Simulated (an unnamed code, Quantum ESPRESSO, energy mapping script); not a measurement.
# MnSe: exchange couplings from total energies

How strongly do the moments of MnSe couple under PBE+U (4.8 eV), QE, GBRV? The plan is to run several orders and fit a Heisenberg model.

Program: Quantum ESPRESSO 7.5. Level of theory: PBE with U = 4.8 eV on Mn d, ortho-atomic projectors, k-point spacing 0.5 1/Å; plane waves, U on orthogonalised atomic orbitals unless named otherwise, collinear spin, no spin–orbit coupling. Results are calculated unless marked as measured.

## 1. The structure

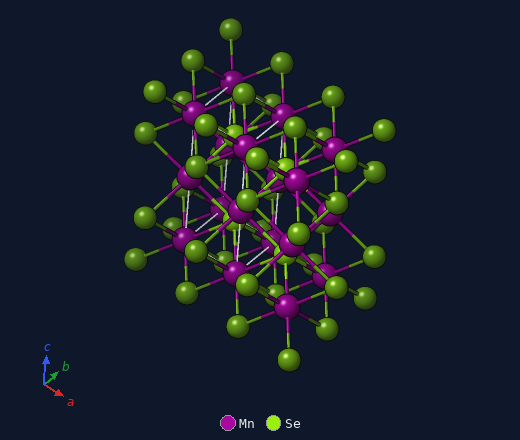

The starting structure, seen slightly off an axis (manganese purple, selenium green). 2×1×1 cells are drawn. Some periodic images of atoms are drawn too.

The cell comes from a database of computed structures, and need not be the one that the compound takes in experiment.

The U corrects the self-interaction that lets semilocal functionals spread d and f electrons too far. Its value here is typed, not computed. These runs use Quantum ESPRESSO. Settings are also changed on purpose: k-point spacing 0.5 1/Å.

## 2. Order 1: parallel, cell A of 4 atoms

The parallel order is the zero of energy for this cell and mesh.

The potential files are GBRV's for PBE; pw.x takes the functional from them.

pw.in

```
&control
  calculation = 'scf'
  prefix = 'pw'
  outdir = './tmp/'
  pseudo_dir = './pseudo/'
  verbosity = 'low'
/
&system
  ibrav = 0
  nat = 4
  ntyp = 2
  ecutwfc = 45
  ecutrho = 360
  nbnd = 38
  occupations = 'smearing'
  smearing = 'fd'
  degauss = 0.00367493
  nspin = 2
  starting_magnetization(1) = 0.3000
/
&electrons
  conv_thr = 1.0e-08
  electron_maxstep = 120
  mixing_beta = 0.3
  mixing_mode = 'plain'
/
ATOMIC_SPECIES
  Mn 54.9380 Mn.upf
  Se 78.9710 Se.upf
CELL_PARAMETERS angstrom
  3.85936980 0.00000000 0.00000000
  -1.92968490 3.34231229 0.00000000
  0.00000000 0.00000000 5.97241100
ATOMIC_POSITIONS crystal
  Mn 0.00000000 0.00000000 0.00000000
  Mn 0.00000000 0.00000000 0.50000000
  Se 0.66666667 0.33333333 0.25000000
  Se 0.33333333 0.66666667 0.75000000
K_POINTS automatic
  4 4 3 0 0 0
HUBBARD {ortho-atomic}
U Mn-3d 4.8
```

Launch:

```console
> OMP_NUM_THREADS=1 mpirun -n 8 pw.x -nk 8 -in pw.in > pw.out
```

The program printed:

```text
Program PWSCF v.7.5 starts
[...]
unit-cell volume          =     519.8879 (a.u.)^3
     number of atoms/cell      =            4
[...]
number of electrons       =        42.00
     number of Kohn-Sham states=           38
     kinetic-energy cutoff     =      45.0000  Ry
     charge density cutoff     =     360.0000  Ry
     scf convergence threshold =      1.0E-08
[...]
Exchange-correlation= SLA  PW   PBE  PBE
[...]
Hubbard projectors: ortho-atomic
     Hubbard parameters of DFT+U (Dudarev formulation) in eV:
[...]
atomic species   magnetization
[...]
24 Sym. Ops., with inversion, found (12 have fractional translation)
[...]
number of k points=     8  Fermi-Dirac smearing, width (Ry)=  0.0037
[...]
Number of occupied Hubbard levels =   10.0000
     Atomic wfc used for Hubbard projectors are orthogonalized
[...]
iteration #  1     ecut=    45.00 Ry     beta= 0.30
[...]
Number of occupied Hubbard levels =   10.0409
     total energy              =    -509.40876547 Ry
     estimated scf accuracy    <       0.88334290 Ry
     total magnetization       =    10.00 Bohr mag/cell
     absolute magnetization    =    10.00 Bohr mag/cell
     iteration #  2     ecut=    45.00 Ry     beta= 0.30
[...]
total energy              =    -509.55301703 Ry
     estimated scf accuracy    <       0.04704433 Ry
     total magnetization       =    10.00 Bohr mag/cell
     absolute magnetization    =    10.00 Bohr mag/cell
     iteration #  3     ecut=    45.00 Ry     beta= 0.30
[...]
total energy              =    -509.56914125 Ry
     estimated scf accuracy    <       0.01732477 Ry
     total magnetization       =    10.00 Bohr mag/cell
     absolute magnetization    =    10.00 Bohr mag/cell
     iteration #  4     ecut=    45.00 Ry     beta= 0.30
[...]
total energy              =    -509.57025116 Ry
     estimated scf accuracy    <       0.00209256 Ry
     total magnetization       =    10.00 Bohr mag/cell
     absolute magnetization    =    10.00 Bohr mag/cell
     iteration #  5     ecut=    45.00 Ry     beta= 0.30
[...]
total energy              =    -509.57064607 Ry
     estimated scf accuracy    <       0.00012012 Ry
     total magnetization       =    10.00 Bohr mag/cell
     absolute magnetization    =    10.00 Bohr mag/cell
     iteration #  6     ecut=    45.00 Ry     beta= 0.30
[...]
total energy              =    -509.57070854 Ry
     estimated scf accuracy    <       0.00014406 Ry
     total magnetization       =    10.00 Bohr mag/cell
     absolute magnetization    =    10.00 Bohr mag/cell
     iteration #  7     ecut=    45.00 Ry     beta= 0.30
[...]
total energy              =    -509.57069533 Ry
     estimated scf accuracy    <       0.00003926 Ry
     total magnetization       =    10.00 Bohr mag/cell
     absolute magnetization    =    10.00 Bohr mag/cell
     iteration #  8     ecut=    45.00 Ry     beta= 0.30
[...]
total energy              =    -509.57070662 Ry
     estimated scf accuracy    <       0.00000072 Ry
     total magnetization       =    10.00 Bohr mag/cell
     absolute magnetization    =    10.00 Bohr mag/cell
     iteration #  9     ecut=    45.00 Ry     beta= 0.30
[...]
total energy              =    -509.57070705 Ry
     estimated scf accuracy    <       0.00000065 Ry
     total magnetization       =    10.00 Bohr mag/cell
     absolute magnetization    =    10.00 Bohr mag/cell
     iteration # 10     ecut=    45.00 Ry     beta= 0.30
[...]
total energy              =    -509.57070716 Ry
     estimated scf accuracy    <       0.00000005 Ry
     total magnetization       =    10.00 Bohr mag/cell
     absolute magnetization    =    10.00 Bohr mag/cell
     iteration # 11     ecut=    45.00 Ry     beta= 0.30
[...]
total energy              =    -509.57070718 Ry
     estimated scf accuracy    <       0.00000001 Ry
     total magnetization       =    10.00 Bohr mag/cell
     absolute magnetization    =    10.00 Bohr mag/cell
     iteration # 12     ecut=    45.00 Ry     beta= 0.30
[...]
Magnetic moment per site  (integrated on atomic sphere of radius R)
     atom   1 (R=0.287)  charge= 13.3010  magn=  4.5345
     atom   2 (R=0.287)  charge= 13.3010  magn=  4.5345
     atom   3 (R=0.287)  charge=  4.3504  magn=  0.1072
     atom   4 (R=0.287)  charge=  4.3504  magn=  0.1072
     End of self-consistent calculation
     =================== HUBBARD OCCUPATIONS ===================
     ------------------------ ATOM    1 ------------------------
     Tr[ns(  1)] (up, down, total) =   4.97217  0.27263  5.24480
     Atomic magnetic moment for atom   1 =   4.69954
     SPIN  1
     eigenvalues:
       0.991  0.994  0.994  0.997  0.997
     eigenvectors (columns):
      -1.000 -0.000 -0.000  0.000  0.000
      -0.000 -0.717 -0.177  0.505 -0.447
      -0.000  0.177 -0.717 -0.447 -0.505
      -0.000 -0.162  0.655 -0.490 -0.553
      -0.000  0.655  0.162  0.553 -0.490
     occupation matrix ns (before diag.):
       0.991 -0.000 -0.000 -0.000 -0.000
      -0.000  0.995 -0.000  0.000  0.001
      -0.000 -0.000  0.995  0.001 -0.000
      -0.000  0.000  0.001  0.995  0.000
[...]
SPIN  2
     eigenvalues:
[...]
eigenvectors (columns):
[...]
occupation matrix ns (before diag.):
[...]
------------------------ ATOM    2 ------------------------
     Tr[ns(  2)] (up, down, total) =   4.97217  0.27263  5.24480
     Atomic magnetic moment for atom   2 =   4.69954
     SPIN  1
     eigenvalues:
[...]
eigenvectors (columns):
[...]
occupation matrix ns (before diag.):
[...]
SPIN  2
     eigenvalues:
[...]
eigenvectors (columns):
[...]
occupation matrix ns (before diag.):
       0.026 -0.000 -0.000 -0.000 -0.000
      -0.000  0.075 -0.000  0.000  0.042
      -0.000 -0.000  0.075  0.042  0.000
      -0.000  0.000  0.042  0.048  0.000
      -0.000  0.042  0.000  0.000  0.048
     Number of occupied Hubbard levels =   10.4896
 ------ SPIN UP ------------
          k = 0.0000 0.0000 0.0000 (  2659 PWs)   bands (ev):
   -72.4232 -72.4192 -41.1988 -41.1451 -41.1451 -41.1443 -41.1402 -41.1402
    -4.2684  -2.7811   2.8366   3.1962   3.1962   3.2665   3.8763   3.8763
     4.0496   4.0496   4.5293   4.5293   6.0681   8.7900   8.7900   9.4265
    10.1380  10.1380  11.4973  12.4191  15.7840  15.7840  18.5397  18.5397
    18.7920  19.4397  19.4397  19.4596  19.7023  20.2001
          k = 0.0000 0.0000 0.2154 (  2664 PWs)   bands (ev):
   -72.4219 -72.4200 -41.1855 -41.1583 -41.1439 -41.1439 -41.1415 -41.1415
    -3.9729  -3.2525   3.3895   3.4057   3.4057   3.4773   3.8462   3.8462
     3.9961   3.9961   4.2966   4.2966   6.0907   7.5490   9.2189   9.2189
     9.8840   9.8840  12.9755  13.0137  15.9051  15.9051  16.8204  16.8204
    17.4890  17.7991  20.4949  21.1109  21.3720  21.3720
          k = 0.0000 0.2887 0.0000 (  2649 PWs)   bands (ev):
   -72.4233 -72.4190 -41.1985 -41.1468 -41.1455 -41.1441 -41.1417 -41.1407
    -3.7792  -2.8197   3.1888   3.2187   3.4016   3.5511   3.6991   3.9285
[...]
17.9648  18.6854  20.2156  20.7519  21.8519  23.4183
          k = 0.0000 0.2887 0.2154 (  2639 PWs)   bands (ev):
[...]
17.8951  18.4174  19.2851  20.7164  21.8868  23.0419
          k = 0.0000-0.5774 0.0000 (  2634 PWs)   bands (ev):
[...]
19.1577  21.5077  21.9118  22.6931  23.2523  24.1619
          k = 0.0000-0.5774 0.2154 (  2640 PWs)   bands (ev):
[...]
19.8192  20.6747  21.3022  21.5861  23.1316  24.3763
          k = 0.2500 0.4330 0.0000 (  2648 PWs)   bands (ev):
[...]
18.6643  20.3302  21.2646  21.5975  22.6696  23.8304
          k = 0.2500 0.4330 0.2154 (  2663 PWs)   bands (ev):
[...]
18.1990  18.9930  20.8477  21.9700  23.3864  23.7866
 ------ SPIN DOWN ----------
          k = 0.0000 0.0000 0.0000 (  2659 PWs)   bands (ev):
[...]
20.2809  20.2906  20.8217  20.8217  21.2210  21.5873
          k = 0.0000 0.0000 0.2154 (  2664 PWs)   bands (ev):
[...]
18.3708  18.8396  21.5215  21.9987  22.3268  22.3268
          k = 0.0000 0.2887 0.0000 (  2649 PWs)   bands (ev):
[...]
18.9829  19.8359  20.9708  21.7176  22.8566  24.5081
          k = 0.0000 0.2887 0.2154 (  2639 PWs)   bands (ev):
[...]
18.9241  19.3917  20.2837  21.7327  23.1051  23.8456
          k = 0.0000-0.5774 0.0000 (  2634 PWs)   bands (ev):
[...]
19.9986  22.6731  23.0431  23.1180  23.5369  24.9657
          k = 0.0000-0.5774 0.2154 (  2640 PWs)   bands (ev):
[...]
20.9869  21.4755  22.1344  22.9239  23.5770  24.8416
          k = 0.2500 0.4330 0.0000 (  2648 PWs)   bands (ev):
[...]
13.7328  14.0516  15.0474  16.9993  17.2263  17.6562  17.6958  17.9708
    19.6222  21.3669  21.7390  22.7795  23.7192  24.3723
          k = 0.2500 0.4330 0.2154 (  2663 PWs)   bands (ev):
   -67.2715 -67.2689 -36.1579 -36.1244 -36.1076 -36.1057 -36.1040 -36.1023
    -2.7703  -2.5420   4.8902   5.0901   6.1631   6.6051   7.4094   7.9809
    12.3517  12.4273  12.8380  12.9979  13.3250  13.3621  13.5559  13.5980
    13.9623  14.2790  15.2649  15.4850  16.8594  16.8983  18.0541  18.4594
    19.4352  20.0105  21.7242  23.0377  24.3944  24.7692
     the Fermi energy is    10.6405 ev
!    total energy              =    -509.57070721 Ry
     estimated scf accuracy    <          9.6E-11 Ry
     smearing contrib. (-TS)   =      -0.00000616 Ry
     internal energy E=F+TS    =    -509.57070105 Ry
     The total energy is F=E-TS. E is the sum of the following terms:
     one-electron contribution =    -281.24000957 Ry
     hartree contribution      =     155.85138600 Ry
     xc contribution           =    -113.18003857 Ry
     ewald contribution        =    -271.09967681 Ry
     Hubbard energy            =       0.09763790 Ry
     total magnetization       =    10.00 Bohr mag/cell
     absolute magnetization    =    10.00 Bohr mag/cell
     convergence has been achieved in  12 iterations
=------------------------------------------------------------------------------=
   JOB DONE.
=------------------------------------------------------------------------------=
```

The job ended after 9.3 s (8 MPI ranks of Arm Neoverse V1, shared host; peak memory 0.92 GiB).

The run ends ferromagnetic.

## 3. Order 2: compensated +−, cell A of 4 atoms

This order reverses 2 of the 2 neighbours at 2.99 Å and 0 of the 6 neighbours at 3.86 Å, counted for an average magnetic atom.

pw.in, as its differences from that of step 2:

```diff
@@ -10,6 +10,6 @@
   nat = 4
-  ntyp = 2
+  ntyp = 3
   ecutwfc = 45
   ecutrho = 360
-  nbnd = 38
+  nbnd = 33
   occupations = 'smearing'
@@ -19,2 +19,3 @@
   starting_magnetization(1) = 0.3000
+  starting_magnetization(2) = -0.3000
 /
@@ -27,3 +28,4 @@
 ATOMIC_SPECIES
-  Mn 54.9380 Mn.upf
+  Mn1 54.9380 Mn.upf
+  Mn2 54.9380 Mn.upf
   Se 78.9710 Se.upf
@@ -34,4 +36,4 @@
 ATOMIC_POSITIONS crystal
-  Mn 0.00000000 0.00000000 0.00000000
-  Mn 0.00000000 0.00000000 0.50000000
+  Mn1 0.00000000 0.00000000 0.00000000
+  Mn2 0.00000000 0.00000000 0.50000000
   Se 0.66666667 0.33333333 0.25000000
@@ -41,2 +43,3 @@
 HUBBARD {ortho-atomic}
-U Mn-3d 4.8
+U Mn1-3d 4.8
+U Mn2-3d 4.8
```

The program printed:

```text
[banner, memory and clock lines left out]
Program PWSCF v.7.5 starts
[...]
unit-cell volume          =     519.8879 (a.u.)^3
     number of atoms/cell      =            4
[...]
number of electrons       =        42.00
     number of Kohn-Sham states=           33
     kinetic-energy cutoff     =      45.0000  Ry
     charge density cutoff     =     360.0000  Ry
     scf convergence threshold =      1.0E-08
[...]
Exchange-correlation= SLA  PW   PBE  PBE
[...]
Hubbard projectors: ortho-atomic
     Hubbard parameters of DFT+U (Dudarev formulation) in eV:
[...]
atomic species   magnetization
[...]
12 Sym. Ops., with inversion, found
[...]
number of k points=     9  Fermi-Dirac smearing, width (Ry)=  0.0037
[...]
Number of occupied Hubbard levels =   10.0000
     Atomic wfc used for Hubbard projectors are orthogonalized
[...]
iteration #  1     ecut=    45.00 Ry     beta= 0.30
[...]
Number of occupied Hubbard levels =   10.0757
     total energy              =    -509.41616759 Ry
     estimated scf accuracy    <       0.90321424 Ry
     total magnetization       =     0.00 Bohr mag/cell
     absolute magnetization    =     9.36 Bohr mag/cell
     iteration #  2     ecut=    45.00 Ry     beta= 0.30
[...]
total energy              =    -509.56964419 Ry
     estimated scf accuracy    <       0.04521938 Ry
     total magnetization       =     0.00 Bohr mag/cell
     absolute magnetization    =     9.43 Bohr mag/cell
     iteration #  3     ecut=    45.00 Ry     beta= 0.30
[...]
total energy              =    -509.58727667 Ry
     estimated scf accuracy    <       0.01861228 Ry
     total magnetization       =     0.00 Bohr mag/cell
     absolute magnetization    =     9.41 Bohr mag/cell
[...]
total energy              =    -509.58979766 Ry
[...]
iteration # 12     ecut=    45.00 Ry     beta= 0.30
[...]
total energy              =    -509.58979769 Ry
     estimated scf accuracy    <       0.00000004 Ry
     total magnetization       =    -0.00 Bohr mag/cell
     absolute magnetization    =     9.43 Bohr mag/cell
     iteration # 13     ecut=    45.00 Ry     beta= 0.30
[...]
Magnetic moment per site  (integrated on atomic sphere of radius R)
     atom   1 (R=0.287)  charge= 13.3127  magn=  4.4484
     atom   2 (R=0.287)  charge= 13.3127  magn= -4.4484
     atom   3 (R=0.287)  charge=  4.3377  magn= -0.0000
[...]
-1.000 -0.000 -0.000  0.000  0.000
      -0.000 -0.711 -0.181  0.506 -0.454
[...]
occupation matrix ns (before diag.):
[...]
SPIN  2
     eigenvalues:
[...]
eigenvectors (columns):
[...]
occupation matrix ns (before diag.):
[...]
------------------------ ATOM    2 ------------------------
     Tr[ns(  2)] (up, down, total) =   0.32758  4.96301  5.29058
     Atomic magnetic moment for atom   2 =  -4.63543
     SPIN  1
     eigenvalues:
[...]
eigenvectors (columns):
[...]
occupation matrix ns (before diag.):
[...]
SPIN  2
     eigenvalues:
[...]
eigenvectors (columns):
[...]
occupation matrix ns (before diag.):
[...]
-0.000  0.000 -0.002  0.994  0.000
      -0.000 -0.002 -0.000  0.000  0.994
     Number of occupied Hubbard levels =   10.5812
 ------ SPIN UP ------------
          k = 0.0000 0.0000 0.0000 (  2659 PWs)   bands (ev):
   -72.3083 -67.2348 -41.0640 -41.0304 -41.0304 -36.1108 -36.0644 -36.0644
    -4.1791  -2.7525   3.1616   3.7093   3.7093   4.2245   4.2245   4.9971
     8.6419   8.6419   8.8596   8.8596   9.4629  11.9317  12.7723  12.8859
[...]
19.6286
          k = 0.0000 0.0000 0.2154 (  2664 PWs)   bands (ev):
[...]
17.8559
          k = 0.0000 0.2887 0.0000 (  2649 PWs)   bands (ev):
[...]
18.4829
[...]
k = 0.0000-0.5774 0.0000 (  2634 PWs)   bands (ev):
[...]
k = 0.0000-0.5774 0.2154 (  2640 PWs)   bands (ev):
[...]
k = 0.0000 0.2887-0.2154 (  2639 PWs)   bands (ev):
[...]
------ SPIN DOWN ----------
[...]
k = 0.0000-0.5774 0.0000 (  2634 PWs)   bands (ev):
[...]
k = 0.0000-0.5774 0.2154 (  2640 PWs)   bands (ev):
[...]
k = 0.2500 0.4330 0.0000 (  2648 PWs)   bands (ev):
[...]
k = 0.2500 0.4330 0.2154 (  2663 PWs)   bands (ev):
[...]
18.8992
          k = 0.0000 0.2887-0.2154 (  2639 PWs)   bands (ev):
[...]
6.2846   6.9295   7.5804   9.0923   9.1857  12.2862  12.6881  13.0918
    13.3526  13.4128  14.1310  14.3436  16.6248  17.5136  17.5863  17.7204
    18.7099
     the Fermi energy is    10.6510 ev
!    total energy              =    -509.58979770 Ry
     estimated scf accuracy    <          5.1E-09 Ry
     smearing contrib. (-TS)   =      -0.00000000 Ry
     internal energy E=F+TS    =    -509.58979770 Ry
     The total energy is F=E-TS. E is the sum of the following terms:
     one-electron contribution =    -281.42578675 Ry
     hartree contribution      =     155.96202026 Ry
     xc contribution           =    -113.14316679 Ry
     ewald contribution        =    -271.09967681 Ry
     Hubbard energy            =       0.11681239 Ry
     total magnetization       =    -0.00 Bohr mag/cell
     absolute magnetization    =     9.43 Bohr mag/cell
     convergence has been achieved in  13 iterations
```

Elapsed: 12 s, on 8 MPI ranks; peak memory 0.94 GiB; 93 s of CPU time.

The run ends antiferromagnetic, 129.89 meV a magnetic atom below the parallel order of its cell.

## 4. Parallel start in cell B (8 atoms)

A new cell needs its own zero of energy.

pw.in

```
&control
  calculation = 'scf'
  prefix = 'pw'
  outdir = './tmp/'
  pseudo_dir = './pseudo/'
  verbosity = 'low'
/
&system
  ibrav = 0
  nat = 8
  ntyp = 2
  ecutwfc = 45
  ecutrho = 360
  nbnd = 71
  occupations = 'smearing'
  smearing = 'fd'
  degauss = 0.00367493
  nspin = 2
  starting_magnetization(1) = 0.3000
/
&electrons
  conv_thr = 2.0e-08
  electron_maxstep = 120
  mixing_beta = 0.3
  mixing_mode = 'plain'
/
ATOMIC_SPECIES
  Mn 54.9380 Mn.upf
  Se 78.9710 Se.upf
CELL_PARAMETERS angstrom
  -3.85936980 0.00000000 0.00000000
  0.00000000 0.00000000 -5.97241100
  0.00000000 -6.68462458 0.00000000
ATOMIC_POSITIONS crystal
  Mn 0.50000000 0.00000000 0.50000000
  Mn 0.00000000 0.00000000 0.00000000
  Mn 0.50000000 0.50000000 0.50000000
  Mn 0.00000000 0.50000000 0.00000000
  Se 0.00000000 0.75000000 0.33333333
  Se 0.50000000 0.75000000 0.83333333
  Se 0.50000000 0.25000000 0.16666667
  Se 0.00000000 0.25000000 0.66666667
K_POINTS automatic
  4 3 2 0 0 0
HUBBARD {ortho-atomic}
U Mn-3d 4.8
```

Launch:

```console
> OMP_NUM_THREADS=1 mpirun -n 8 pw.x -nk 4 -in pw.in > pw.out
```

The program printed:

```text
[banner, memory and clock lines left out]
Program PWSCF v.7.5 starts
[...]
unit-cell volume          =    1039.7758 (a.u.)^3
     number of atoms/cell      =            8
[...]
number of electrons       =        84.00
     number of Kohn-Sham states=           71
     kinetic-energy cutoff     =      45.0000  Ry
     charge density cutoff     =     360.0000  Ry
[...]
The total energy is F=E-TS. E is the sum of the following terms:
     one-electron contribution =    -562.47003664 Ry
     hartree contribution      =     311.67806873 Ry
     xc contribution           =    -226.35036508 Ry
     ewald contribution        =    -542.19935362 Ry
     Hubbard energy            =       0.19539745 Ry
     total magnetization       =    20.00 Bohr mag/cell
     absolute magnetization    =    20.00 Bohr mag/cell
     convergence has been achieved in  12 iterations
[key lines of the parts left out:]
!    total energy              =   -1019.14629988 Ry
the Fermi energy is    10.6336 ev
```

Wall time 43 s (8 MPI ranks); peak memory 1.2 GiB; 5.7 min of CPU time.

The run ends ferromagnetic. For each magnetic atom its energy differs from the parallel run of the first cell by -16.62 meV, an error that one common reference would have brought in.

(Part 1 of 2 ends here.)

[Logs and program files are shortened in this print: banners, set-up blocks, solver, clock and traceback lines can be left out without a mark of their own.]

[Logs are printed without paths, hosts, clocks, repeated set-up lines and the standing remarks that a program may print on its own settings, such as how far it seeks lower states.]

[Hosts, paths, dates, database ids (printed as entryN), source tags and the programs' standing remarks are cut or masked in the printed files.]

[Where a cell is said to come from a database of computed structures, the database is the Materials Project.]
